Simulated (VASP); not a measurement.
# Infrared lines of ZnO

ZnO, hexagonal, space group P6₃mc (No. 186), a = 3.195 Å and c = 5.165 Å. Zone-centre modes computed with LDA in VASP (14 × 14 × 8 k-points), at the computed lattice constants. Each line is drawn with a width of 10 cm⁻¹, chosen for the plot; the lines are those of transverse modes, and the longitudinal ones of polar modes lie higher.

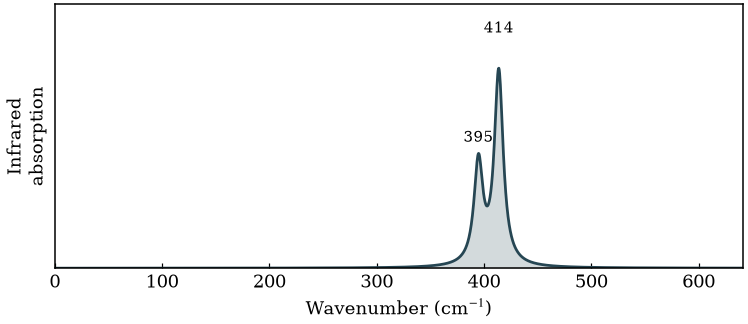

The primitive cell has four atoms, so there are 9 optical modes at the zone centre; they fall on six frequencies. The strongest infrared line is the one at 413.7 cm⁻¹.

Cost of the run (VASP, DFPT phonons and dielectric response, LDA, ZnO, 4 atoms, k-mesh 14×14×8, cutoff 560 eV): 20 min of wall time on 8 MPI ranks of AMD EPYC 7R13 (Zen 3), shared host.
